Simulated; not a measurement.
# CaS: from ε₂ to the dielectric constant ε∞

Oldhamite (CaS), cubic, space group Fm3̄m (No. 225), a = 5.686 Å. The run used PBE, for independent particles, on a mesh of 8 × 8 × 8 k-points, with Gaussian lines of 0.47 eV full width.

All transitions between bands add to the electrons' share of the dielectric constant, ε∞, each weighted by the inverse of its energy.

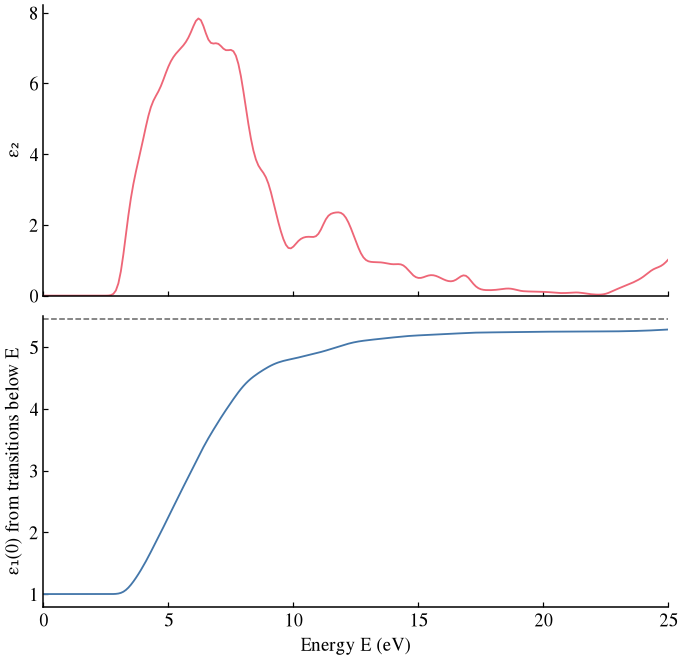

The lower curve adds up the transitions by ε₁(0) = 1 + (2/π) ∫ ε₂(E)/E dE, from zero to the energy on the axis. The dashed line marks where the run's own curve of ε₁ starts, 5.45. Half of what exceeds 1 is reached at 6.2 eV; transitions above 8 eV add 1.10. The integral ends at 5.29, so a small part comes from transitions beyond the plot. Weighted with E instead of 1/E, the same integral counts electrons: up to 25 eV it comes to 7.8 electrons for each CaS.

Without local fields ε∞ as a rule comes out larger than with them. The attraction between electron and hole is left out; it would move strength to lower energies. PBE as a rule gives too small a gap, and with it too large a dielectric constant.

Values given without a source come from calculations.

Measured cost: 1.2 s on 16 threads of Arm Neoverse V2, shared host (SCF and optical response, PBE, CaS, 2 atoms, k-mesh 7×7×7, cutoff 420 eV, dense mesh 8×8×8).
